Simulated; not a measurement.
# Relaxation around a Na vacancy in Cs₂NaAlF₆

A Na vacancy in Cs₂NaAlF₆, a crystal with space group Fm3̄m: charge state +1, in a supercell of 39 atoms whose total spin moment was set to 2 μB. The atoms were relaxed with PBEsol.

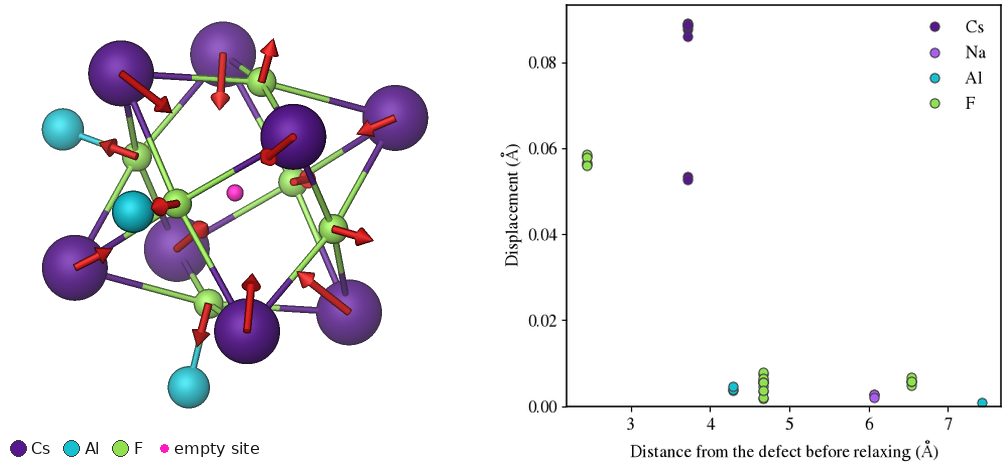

Left: the surroundings of the defect before relaxing, with arrows 17 times as long as the displacements. Right: how far each atom moves.

The nearest neighbours of the empty site are six F. Their distance from it grows from 2.44 to 2.50 Å on average. The largest displacement is 0.09 Å; beyond 4.3 Å, half the shortest distance between a defect and its periodic image, no atom moves by more than 0.01 Å.

Cost of the run (relaxation of atoms, PBEsol, spin-polarised, Cs8Na3Al4F24, 39 atoms, charge +1, k-mesh 1×1×1, cutoff 420 eV): 2.5 min of wall time on 4 threads of Arm Neoverse V1, shared host.
